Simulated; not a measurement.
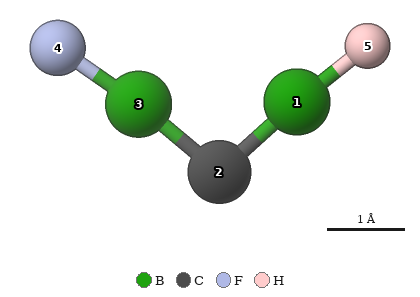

The input geometry (ball-and-stick view, seen on its broad side; atoms are numbered from 1 in the order of the input). Bond lengths as drawn: B–C 1.36 to 1.37 Å, B–F 1.28 Å and B–H 1.18 Å.

**Single-point calculation, with input and output: CHB2F**

System: CHB2F.
Method: RKS B3LYP-D4/def2-TZVPP.

The geometry comes from this level: PBE0-D4/def2-TZVP.

Input:
```yaml
crystal:
  periodic: [false, false, false]
  atoms:
    - {symbol: B, position_ang: [-0.219301, 0.879868, -0.547336]}
    - {symbol: C, position_ang: [0.024031, -0.407022, -0.927814]}
    - {symbol: B, position_ang: [0.217306, -0.940395, 0.324405]}
    - {symbol: F, position_ang: [0.415606, -1.539963, 1.442819]}
    - {symbol: H, position_ang: [-0.437642, 2.007502, -0.292084]}
basis:
  gaussian: {orbitals: def2-TZVPP}
hamiltonian: {xc: {name: B3LYP}, dispersion: d4}
```

Run on 2 threads of Arm Neoverse V1, 23 GiB of memory available, shared host.

Run as:
```bash
dft run in.yaml --threads 2 --pin off --events-out ev --progress --plain --max-ram 4352MiB
```

Log:
```
Functional definition: B3LYP
  name "B3LYP"
  cite "Stephens, Devlin, Chabalowski & Frisch, J. Phys. Chem. 98, 11623 (1994) doi:10.1021/j100096a001"
  cite "Becke, Phys. Rev. A 38, 3098 (1988) doi:10.1103/PhysRevA.38.3098"
  cite "Lee, Yang & Parr, Phys. Rev. B 37, 785 (1988) doi:10.1103/PhysRevB.37.785"
  cite "Vosko, Wilk & Nusair, Can. J. Phys. 58, 1200 (1980) doi:10.1139/p80-159"
  parameter a0 = 0.2
  parameter ax = 0.72
  parameter ac = 0.81
  exchange = (1 - a0 - ax)*slater_x + ax*b88_x + a0*exact_x
  correlation = (1 - ac)*vwn_rpa_c + ac*lyp_c
733 factors; their error is unknown
mean field evaluation 1: about -5114.6241 eV, gradient 6.4e1 eV
mean field evaluation 2: about -5098.0498 eV, gradient 8.7e1 eV
mean field evaluation 4: about -5123.7386 eV, gradient 9.0e0 eV
mean field evaluation 8: about -5123.8561 eV, gradient 1.2e-1 eV
mean field evaluation 16: about -5123.8656 eV, gradient 1.5e-5 eV
mean field -5123.86558075 eV, -188.2985870119 hartree, gradient 1.5e-5 eV, S^2 0.000000; 0 other end points of the search recorded, 0 dependent functions left out
reference -5123.86580348 eV, -188.2985951970 hartree; 13, 13 occupied and 125, 125 virtual orbitals, 733 factors
Total energy: -5123.99355753 eV, -188.3032900716 hartree
```

Summary:

```csv
quantity,value
outcome,converged
total energy,−5123.9936 eV
mean-field energy,−5123.8658 eV
dispersion energy,−0.1278 eV
SCF solution under orbital rotations,stable
wall time,1.4 s (CPU time 2.6 s)
peak memory,0.18 GiB
```
